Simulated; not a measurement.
# Site preference of a vacancy of Ge in amorphous Si0.9Ge0.1 (122 atoms): runs compared

At which site of amorphous Si0.9Ge0.1 (122 atoms) does a vacancy of Ge cost least, and what about the site decides it?

Computed with an electronic-structure code: Kohn-Sham DFT, PBE, PAW (set soft_2), plane waves.

**1. The cell as built**

The cell holds 122 atoms: 110 Si and 12 Ge. Its edges and angles: a = 13.617 Å, b = 13.617 Å, c = 13.617 Å, α = 90.0°, β = 90.0°, γ = 90.0°. 122 atoms (110 Si, 12 Ge) placed at random at 2.6 g/cm³, melted at 3500 K for 10 ps at fixed volume with the Tersoff potential (Tersoff, Phys. Rev. B 39, 5566 (1989)). Quenched from 3100 K to 500 K at 200 K/ps and fixed volume, annealed at 1200 K for 50 ps, held 5 ps.

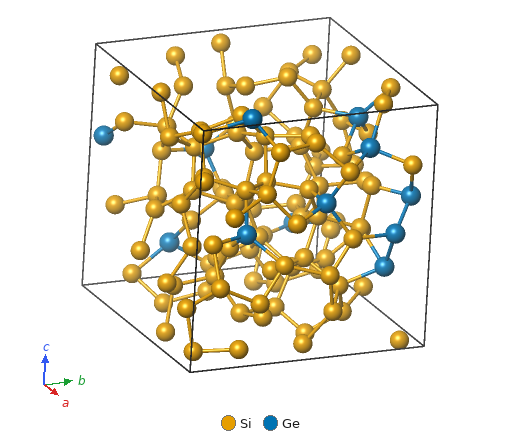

The cell as built. Bonds to atoms that aren't drawn are left out. Some periodic images of atoms are drawn too.

What the set-up can't give: The quench rate of 200 K/ps far exceeds what a furnace or splat quench reaches, so expect more defects and frozen-in strain than in a real sample. The starting topology of bonds comes from the classical model, and needn't be the one that DFT or experiment would give. Sampling is at Γ alone, for a cell whose shortest periodic width is 14 Å.

**2. The reference run**

The reference is a single point at the end of the relaxation.

Every defect cell starts from the geometry of this run and is relaxed in the fixed cell.

Its input, with most atom lines left out:

```yaml
crystal:
  lattice:
    - [13.6169, 0.0, 0.0]
    - [0.0, 13.6169, 0.0]
    - [0.0, 0.0, 13.6169]
  atoms:
    - { symbol: Si, position: [0.57583, 0.52487, 0.05863] }
    - { symbol: Si, position: [0.95258, 0.31834, 0.26225] }
    - { symbol: Si, position: [0.50591, 0.74149, 0.50028] }
    - { symbol: Si, position: [0.2655, 0.77112, 0.63932] }
    - { symbol: Si, position: [0.65782, 0.43039, 0.62908] }
    - { symbol: Si, position: [0.63376, 0.91023, 0.31968] }
    - { symbol: Si, position: [0.15197, 0.65932, 0.28471] }
    [... atom lines 8 to 122 left out ...]
kpoints:
  mp_grid: { grid: [1, 1, 1] }
hamiltonian:
  xc: pbe
scf:
  occupations: { method: fermi_dirac, width: 0.025 }
output:
  forces: true
  stress: true
  populations: true
  dos:
    method: { smearing: { sigma: 0.08 } }
    de: 0.1
    projected: { site_lists: { Ge: [Ge], Si: [Si] } }
  eigenvalues: true
  write_density: true
  write_potential: true
  volumetric_format: npy
  elf: true
```

* free energy per atom: -995.4619 eV/atom
* r.m.s. force component: 0.00595 eV/Å
* pressure: -0.1743 GPa

Filled and empty levels are parted by 0.203 eV (at Γ alone); a semilocal functional tends to put such gaps too low. In a disordered cell it changes from sample to sample, and tail or defect levels can set it.

**3. The runs**

Each row is one run, on 8 threads of Arm Neoverse V1, shared host. The free energy is the program's total, comparable only between runs with the same functional, potentials and atoms.

```
                                 run  atoms    outcome  ionic steps, all passes  free energy (eV)     time  host memory (GiB)
           Single point at the start    122  converged                        -       -121437.727     21 s                3.2
                          Relaxation    122  converged                       20       -121446.354  4.1 min                3.2
Single point at the relaxed geometry    122  converged                        -       -121446.354     31 s                3.2
           Vacancy of Ge, site Ge117    121  converged                       18       -117151.918  5.5 min                3.2
           Vacancy of Ge, site Ge121    121  converged                        9       -117152.152  2.7 min                3.2
           Vacancy of Ge, site Ge119    121  converged                       16       -117152.300  4.7 min                3.2
           Vacancy of Ge, site Ge122    121  converged                        8       -117151.043  2.4 min                3.2
           Vacancy of Ge, site Ge113    121  converged                       15       -117149.605  4.4 min                3.2
           Vacancy of Ge, site Ge116    121  converged                        6       -117150.520  1.8 min                3.2
```

The surroundings of site Ge119, the cheapest one, after relaxation: 14 atoms, nearest first, with positions taken from that point. Atoms keep their numbers of the cell before the removal, where the removed atom was number 119.

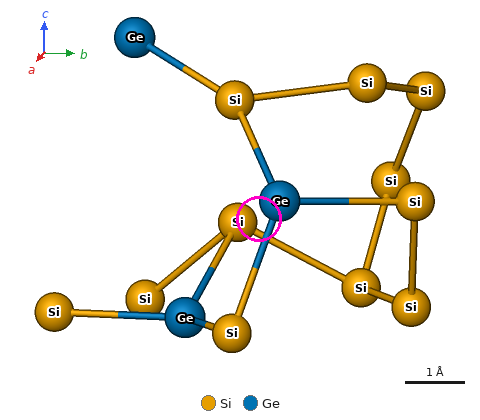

The atoms of the table, within 3.8 Å (arrows a, b, c point along x, y, z); some may hide others. A ring marks the centre wherever it is empty.

```
 atom      x      y      z  distance (Å)  bonds
 Si15  -0.86  -0.51  -0.29          1.04      3
Ge118   1.26  -1.05  -1.50          2.22      4
 Si36  -1.37   1.56  -1.43          2.52      5
 Si87   1.28  -0.27   2.35          2.69      4
Si101   0.66   2.75  -1.24          3.09      4
 Si94   0.26   1.85   2.54          3.15      4
Si110  -1.51  -2.17  -1.88          3.24      5
Ge116   3.05   0.82   1.05          3.33      4
 Si93   1.78   2.96   0.88          3.56      5
 Si46   3.38   0.10  -1.23          3.60      4
 Si39  -3.16   1.76   0.04          3.62      4
 Si56  -1.94   2.52   1.93          3.72      4
Ge114  -0.01  -2.21   3.05          3.76      4
 Si16   0.72  -3.38  -1.66          3.84      4
```

The column of bonds counts only the pairs Si-Si within 2.88 Å, Si-Ge within 2.93 Å, Ge-Ge within 2.93 Å; other neighbours, such as metal atoms beside each other in a compound, aren't counted, and periodic images can show an atom twice.

**4. The sites compared**

All these cells hold the same atoms, so their energies can be compared with no chemical potential.

```
 site  neighbours  mean distance (Å)  atoms within 6 Å  energy over the best site (eV)  before relaxation (eV)  gain on relaxing (eV)
Ge119       Si3Ge               2.52                42                            0.00                    1.15                   2.13
Ge121         Si5               2.57                38                            0.15                    0.00                   0.83
Ge117         Si4               2.47                41                            0.38                    1.43                   2.02
Ge122         Si4               2.44                43                            1.26                    2.08                   1.79
Ge116         Si4               2.47                44                            1.78                    1.63                   0.82
Ge113         Si4               2.43                39                            2.70                    3.01                   1.29
```

Neighbours are those of the relaxed host within 2.93 Å (Si-Ge), 2.93 Å (Ge-Ge); other pairs aren't counted.

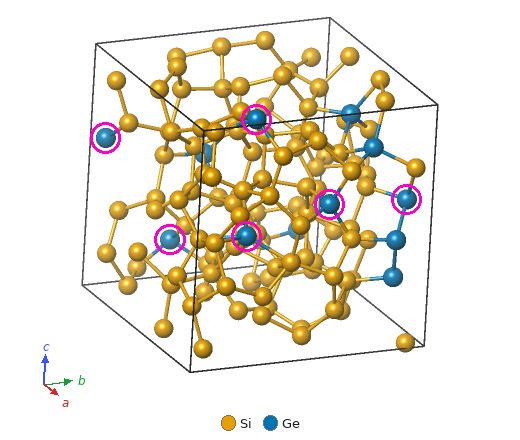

The relaxed cell with the tried sites ringed. Bonds to atoms that aren't drawn are left out. Some periodic images of atoms are drawn too.

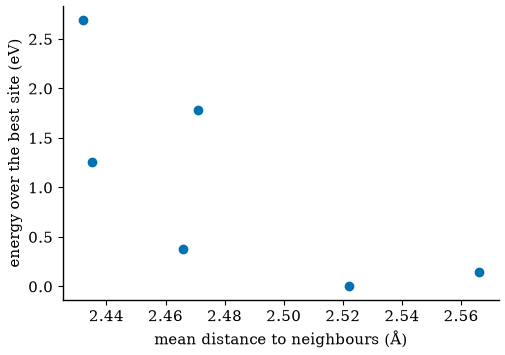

Site energy against the site's surroundings.

**5. What came out**

The cheapest site is Ge119 (4 neighbours, Si3Ge); the dearest, Ge113 (4 neighbours, Si4), costs 2.7 eV more. By coordination the energies over the best site are 0.00 to 2.70 eV with 4 neighbours and 0.15 eV with 5 neighbours. The chemistry differs between sites, which can decide the order more than coordination does: at Ge119 Si moved to within 1.0 Å of the empty place. At Ge119 (largest move 1.5 Å) other atoms changed place, so the end state is more than the plain defect. Relaxation changes the order: the best site before relaxing was Ge121.

**Limits.** Defects are neutral and interact with their images. The defect cells ran without spin polarisation, so cut bonds can't carry moments. In a disordered cell the relaxation can also rearrange atoms far from the site. Only 6 of the 12 Ge sites were tried; unless symmetry makes the others alike to these, a cheaper one may exist.

The DFT runs together took 26 min of wall time.

[Logs are printed without paths, hosts, clocks, repeated set-up lines and the standing remarks that a program may print on its own settings, such as how far it seeks lower states.]

[Hosts, paths, dates, database ids (printed as entryN), source tags and the programs' standing remarks are cut or masked in the printed files.]
